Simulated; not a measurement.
**C₃H₄Se: a spread of methods and bases**

How do the results and run time of C₃H₄Se respond when the settings are drawn wide?

Program: an electronic-structure code, Gaussian basis. Level of theory: the settings change from run to run. These are calculated values, not measurements.

## (1) The relaxed structure

An earlier PBE0-D4 in a triple-zeta def2 set relaxation fixed the geometry.

SMILES `C#CC[SeH]`, 8 atoms, charge 0, spin multiplicity 1.

Atoms are counted from 1 here; the program's logs count them from 0.

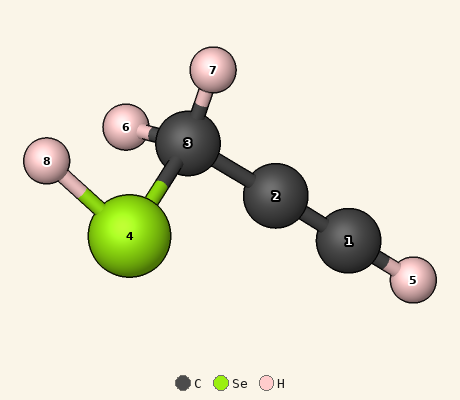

The structure; carbon dark grey, selenium green, hydrogen pink; atoms are numbered from 1 in the order of the file.

## (2) B2PLYP/STO-3G

Options: coordinates scaled by 0.92, a point charge of -1.00 e beside it.

in.yaml

```yaml
crystal:
  periodic: [false, false, false]
  atoms:
    - {symbol: C, position_ang: [-0.639707, 1.528513, -1.022116]}
    - {symbol: C, position_ang: [-0.186681, 0.770799, -0.359298]}
    - {symbol: C, position_ang: [0.346437, -0.155614, 0.425571]}
    - {symbol: Se, position_ang: [-0.260036, -1.788642, -0.087425]}
    - {symbol: H, position_ang: [-1.038003, 2.206009, -1.606027]}
    - {symbol: H, position_ang: [0.082349, -0.007696, 1.381600]}
    - {symbol: H, position_ang: [1.346478, -0.153293, 0.351191]}
    - {symbol: H, position_ang: [0.433896, -2.452517, 0.865166]}
basis:
  gaussian: {orbitals: STO-3G, point_charges: [{charge: -1.00, position_ang: [4.353, -0.462, 0.201]}]}
hamiltonian: {xc: {name: B2PLYP}}
output: {forces: true}
```

On the command line:

```bash
$ dft run in.yaml --threads 2 --pin off --events-out ev --progress --plain --max-ram 4352MiB
```

What it wrote, shortened:

```text
Functional definition: B2PLYP
  name "B2PLYP"
  cite "Grimme, J. Chem. Phys. 124, 034108 (2006) doi:10.1063/1.2148954"
  cite "Becke, Phys. Rev. A 38, 3098 (1988) doi:10.1103/PhysRevA.38.3098"
  cite "Lee, Yang & Parr, Phys. Rev. B 37, 785 (1988) doi:10.1103/PhysRevB.37.785"
[...]
444 factors; integrals over basis functions are off by at most 3.4e-5 eV
[...]
mean field -67740.49721972 eV, -2489.4173566664 hartree, gradient 3.0e-6 eV, S^2 0.000000; 0 other end points of the search recorded, 0 dependent functions left out
12 core orbitals not correlated: weight in the atoms' cores, before any rotation towards them, 1.000 or more for the frozen orbitals, at most 0.000 for the correlated occupied ones
reference -67740.49733920 eV, -2489.4173610574 hartree; 16, 16 occupied and 9, 9 virtual orbitals, 444 factors
second order -6.35412908 eV of doubles, -0.00000000 eV of singles
[...]
Total energy: -67742.21295405 eV, -2489.4804087403 hartree
Atom 0 at    -0.639707     1.528513    -1.022116 Å, force    -4.573822     7.626221    -6.609593 eV/Å
Atom 1 at    -0.186681     0.770799    -0.359298 Å, force     3.202022    -4.420643     4.512180 eV/Å
Atom 2 at     0.346437    -0.155614     0.425571 Å, force     0.710893    -3.717321     1.568112 eV/Å
Atom 3 at    -0.260036    -1.788642    -0.087425 Å, force    -3.321652    -2.685915    -3.570464 eV/Å
Atom 4 at    -1.038003     2.206009    -1.606027 Å, force    -2.270441     3.862256    -3.354703 eV/Å
Atom 5 at     0.082349    -0.007696     1.381600 Å, force    -1.000685     0.974245     5.041431 eV/Å
Atom 6 at     1.346478    -0.153293     0.351191 Å, force     5.516175     0.231330    -0.089054 eV/Å
Atom 7 at     0.433896    -2.452517     0.865166 Å, force     1.892489    -1.860678     2.450032 eV/Å
Dipole moment:     0.310692    -0.012556     0.294063 e Å
```

Run time: 1.8 s. Hardware: 2 threads of Arm Neoverse V1, shared host.

Largest force 11.080 eV/Å, dipole 2.06 D.

## (3) B97/aug-pcseg-2

Options: unrestricted orbitals, the search for lower states set to off.

in.yaml

```yaml
crystal:
  periodic: [false, false, false]
  atoms:
    - {symbol: C, position_ang: [-0.695333, 1.661427, -1.110996]}
    - {symbol: C, position_ang: [-0.202914, 0.837825, -0.390541]}
    - {symbol: C, position_ang: [0.376562, -0.169146, 0.462577]}
    - {symbol: Se, position_ang: [-0.282648, -1.944177, -0.095027]}
    - {symbol: H, position_ang: [-1.128264, 2.397836, -1.745681]}
    - {symbol: H, position_ang: [0.089510, -0.008365, 1.501739]}
    - {symbol: H, position_ang: [1.463563, -0.166623, 0.381729]}
    - {symbol: H, position_ang: [0.471626, -2.665779, 0.940398]}
basis:
  gaussian: {orbitals: aug-pcseg-2}
magnetization: {spin_polarized: true, initial_magnetization: 0}
hamiltonian: {xc: {name: B97}}
scf: {lower_state_search: off}
```

Launched as before.

What it wrote, shortened:

```text
Functional definition: B97
  name "B97"
  cite "Becke, J. Chem. Phys. 107, 8554 (1997) doi:10.1063/1.475007"
[...]
      + integral(e_c_pw_opposite_spin*poly(b97_u_opposite, cos0, cos1, cos2))
[...]
1304 factors; their error is unknown
[...]
mean field -68521.87772626 eV, -2518.1325606433 hartree, gradient 8.2e-6 eV, S^2 0.000000; 0 other end points of the search recorded, 0 dependent functions left out
reference -68521.87776681 eV, -2518.1325621335 hartree; 28, 28 occupied and 261, 261 virtual orbitals, 1304 factors
Total energy: -68521.87776681 eV, -2518.1325621335 hartree
Checks for a lower state left out: stability, starts, cluster_reference, orbital_swaps, neighbouring_geometries, increment
```

Run time: 18 s. Hardware: 2 threads of Arm Neoverse V1, shared host; peak memory 0.91 GiB.

⟨S²⟩ 0.000.

## (4) wB97X/def2-TZVP

Set apart from the defaults: charge +1, multiplicity 2, atoms shaken by 0.15 Å, a grid of angular degree 23, a point charge of 0.50 e beside it, high accuracy.

in.yaml

```yaml
crystal:
  periodic: [false, false, false]
  atoms:
    - {symbol: C, position_ang: [-0.760078, 1.529047, -1.270499]}
    - {symbol: C, position_ang: [0.029821, 0.699881, -0.486068]}
    - {symbol: C, position_ang: [0.231034, -0.190543, 0.348564]}
    - {symbol: Se, position_ang: [0.027107, -2.065428, 0.017792]}
    - {symbol: H, position_ang: [-1.075897, 2.287152, -1.783771]}
    - {symbol: H, position_ang: [-0.222244, 0.066701, 1.597438]}
    - {symbol: H, position_ang: [1.813036, -0.349994, 0.343329]}
    - {symbol: H, position_ang: [0.515183, -2.642584, 0.864712]}
basis:
  gaussian: {orbitals: def2-TZVP, final_grid: {core_spheres: 8, valence_spheres: 7, degree: 23}, point_charges: [{charge: 0.50, position_ang: [5.576, -0.668, -0.537]}]}
total_charge: 1
magnetization: {spin_polarized: true, initial_magnetization: 1}
hamiltonian: {xc: {name: wB97X}}
accuracy: high
output: {forces: true}
```

Same command.

What it wrote, shortened:

```text
Functional definition: wB97X
  name "wB97X"
  cite "Chai & Head-Gordon, J. Chem. Phys. 128, 084106 (2008) doi:10.1063/1.2834918"
  cite "Becke, J. Chem. Phys. 107, 8554 (1997) doi:10.1063/1.475007"
[...]
  # The coefficients of nought are those of the uniform gas.
[...]
      + exact_x_lr(omega)
[...]
      + integral(e_c_pw_opposite_spin*poly(b97_u_opposite, 1, cos1, cos2, cos3, cos4))
2803 factors; integrals over basis functions are off by at most 5.3e-9 eV
412 factors; integrals over basis functions are off by at most 2.2e-9 eV
[...]
mean field -68507.12213460 eV, -2517.5903026514 hartree, gradient 6.8e-8 eV, S^2 0.835032; 6 other end points of the search recorded, 0 dependent functions left out
[...]
reference -68507.12213129 eV, -2517.5903025296 hartree; 28, 27 occupied and 137, 138 virtual orbitals, 2803 factors
Total energy: -68507.12213129 eV, -2517.5903025296 hartree
Atom 0 at    -0.760078     1.529047    -1.270499 Å, force     8.310590   -10.023366     8.658461 eV/Å
Atom 1 at     0.029821     0.699881    -0.486068 Å, force    -8.625653    12.655328   -12.394666 eV/Å
Atom 2 at     0.231034    -0.190543     0.348564 Å, force     3.834071    -6.708255    11.247275 eV/Å
Atom 3 at     0.027107    -2.065428     0.017792 Å, force    -7.976826     8.169667   -14.812940 eV/Å
Atom 4 at    -1.075897     2.287152    -1.783771 Å, force    -2.014198     4.265835    -3.102986 eV/Å
Atom 5 at    -0.222244     0.066701     1.597438 Å, force     1.908782    -0.611201    -3.716845 eV/Å
Atom 6 at     1.813036    -0.349994     0.343329 Å, force    -3.422715     0.186326     0.321004 eV/Å
Atom 7 at     0.515183    -2.642584     0.864712 Å, force     7.766896    -7.934105    13.841936 eV/Å
Dipole moment:    -0.030674     0.608580     0.189968 e Å
```

Wall time 32 s (2 threads of Arm Neoverse V1, shared host); peak memory 1 GiB.

Largest force 19.702 eV/Å, ⟨S²⟩ 0.835.

## (5) BHLYP/def2-mTZVP

Options: D3(BJ) dispersion, relativity set to none.

in.yaml

```yaml
crystal:
  periodic: [false, false, false]
  atoms:
    - {symbol: C, position_ang: [-0.695333, 1.661427, -1.110996]}
    - {symbol: C, position_ang: [-0.202914, 0.837825, -0.390541]}
    - {symbol: C, position_ang: [0.376562, -0.169146, 0.462577]}
    - {symbol: Se, position_ang: [-0.282648, -1.944177, -0.095027]}
    - {symbol: H, position_ang: [-1.128264, 2.397836, -1.745681]}
    - {symbol: H, position_ang: [0.089510, -0.008365, 1.501739]}
    - {symbol: H, position_ang: [1.463563, -0.166623, 0.381729]}
    - {symbol: H, position_ang: [0.471626, -2.665779, 0.940398]}
basis:
  gaussian: {orbitals: def2-mTZVP}
hamiltonian: {xc: {name: BHLYP}, dispersion: d3bj, pseudopotentials: {relativity: none}}
output: {forces: true}
```

The command is unchanged.

What it wrote, shortened:

```text
Functional definition: BHLYP
  name "BHLYP"
  cite "Becke, J. Chem. Phys. 98, 1372 (1993) doi:10.1063/1.464304"
  cite "Becke, Phys. Rev. A 38, 3098 (1988) doi:10.1103/PhysRevA.38.3098"
  cite "Lee, Yang & Parr, Phys. Rev. B 37, 785 (1988) doi:10.1103/PhysRevB.37.785"
[...]
998 factors; integrals over basis functions are off by at most 1.1e-3 eV
[...]
mean field -68521.96278220 eV, -2518.1356863915 hartree, gradient 7.5e-5 eV, S^2 0.000000; 0 other end points of the search recorded, 0 dependent functions left out
[...]
reference -68521.96295156 eV, -2518.1356926153 hartree; 28, 28 occupied and 77, 77 virtual orbitals, 998 factors
Total energy: -68522.20179785 eV, -2518.1444700544 hartree
Atom 0 at    -0.695333     1.661427    -1.110996 Å, force     0.382194    -0.640992     0.560345 eV/Å
Atom 1 at    -0.202914     0.837825    -0.390541 Å, force    -0.493098     0.906513    -0.733487 eV/Å
Atom 2 at     0.376562    -0.169146     0.462577 Å, force     0.218753    -0.001161     0.268416 eV/Å
Atom 3 at    -0.282648    -1.944177    -0.095027 Å, force     0.024732    -0.044555     0.037816 eV/Å
Atom 4 at    -1.128264     2.397836    -1.745681 Å, force     0.137948    -0.240822     0.202463 eV/Å
Atom 5 at     0.089510    -0.008365     1.501739 Å, force     0.117915    -0.022223    -0.346119 eV/Å
Atom 6 at     1.463563    -0.166623     0.381729 Å, force    -0.362218     0.033068     0.045333 eV/Å
Atom 7 at     0.471626    -2.665779     0.940398 Å, force    -0.026225     0.010172    -0.034768 eV/Å
Dipole moment:     0.172541     0.101698     0.198164 e Å
```

Wall time 2.3 s (2 threads of Arm Neoverse V1, shared host).

Largest force 1.266 eV/Å, dipole 1.35 D.

## (6) r2SCAN0/pcseg-2

Options: D3(BJ) dispersion.

in.yaml, as its differences from that of step 5:

```diff
@@ -12,4 +12,4 @@
 basis:
-  gaussian: {orbitals: def2-mTZVP}
-hamiltonian: {xc: {name: BHLYP}, dispersion: d3bj, pseudopotentials: {relativity: none}}
+  gaussian: {orbitals: pcseg-2}
+hamiltonian: {xc: {name: r2SCAN0}, dispersion: d3bj}
 output: {forces: true}
```

The command is unchanged.

What it wrote, shortened:

```text
Warning: the engine holds no damping parameters fitted to this dispersion correction and functional, so the run takes those fitted to r2scan0 beside the three-body term, which d3bj leaves out (hamiltonian.dispersion, under Limitations)
Functional definition: r2SCAN0
  name "r2SCAN0"
  cite "Bursch, Neugebauer, Ehlert & Grimme, J. Chem. Phys. 156, 134105 (2022) doi:10.1063/5.0086040"
  cite "Furness, Kaplan, Ning, Perdew & Sun, J. Phys. Chem. Lett. 11, 8208 (2020) doi:10.1021/acs.jpclett.0c02405"
  cite "Furness, Kaplan, Ning, Perdew & Sun, J. Phys. Chem. Lett. 11, 9248 (2020) doi:10.1021/acs.jpclett.0c03077"
  parent r2scan
[...]
1089 factors; their error is unknown
[...]
mean field -68522.77235044 eV, -2518.1654374754 hartree, gradient 2.0e-5 eV, S^2 0.000000; 0 other end points of the search recorded, 0 dependent functions left out
[...]
reference -68522.77236124 eV, -2518.1654378721 hartree; 28, 28 occupied and 161, 161 virtual orbitals, 1089 factors
Total energy: -68522.82557399 eV, -2518.1673934046 hartree
Atom 0 at    -0.695333     1.661427    -1.110996 Å, force     0.172147    -0.283031     0.251998 eV/Å
Atom 1 at    -0.202914     0.837825    -0.390541 Å, force    -0.210625     0.347181    -0.307792 eV/Å
Atom 2 at     0.376562    -0.169146     0.462577 Å, force     0.089647     0.087705     0.097405 eV/Å
Atom 3 at    -0.282648    -1.944177    -0.095027 Å, force     0.100939    -0.042908     0.131644 eV/Å
Atom 4 at    -1.128264     2.397836    -1.745681 Å, force     0.093674    -0.161411     0.137002 eV/Å
Atom 5 at     0.089510    -0.008365     1.501739 Å, force     0.047545    -0.028998    -0.198272 eV/Å
Atom 6 at     1.463563    -0.166623     0.381729 Å, force    -0.205897     0.000289     0.008441 eV/Å
Atom 7 at     0.471626    -2.665779     0.940398 Å, force    -0.087431     0.081172    -0.120426 eV/Å
Dipole moment:     0.176103     0.100349     0.202715 e Å
```

Wall time 7 s (2 threads of Arm Neoverse V1, shared host).

Largest force 0.510 eV/Å, dipole 1.38 D.

(Part 1 of 2 ends here.)
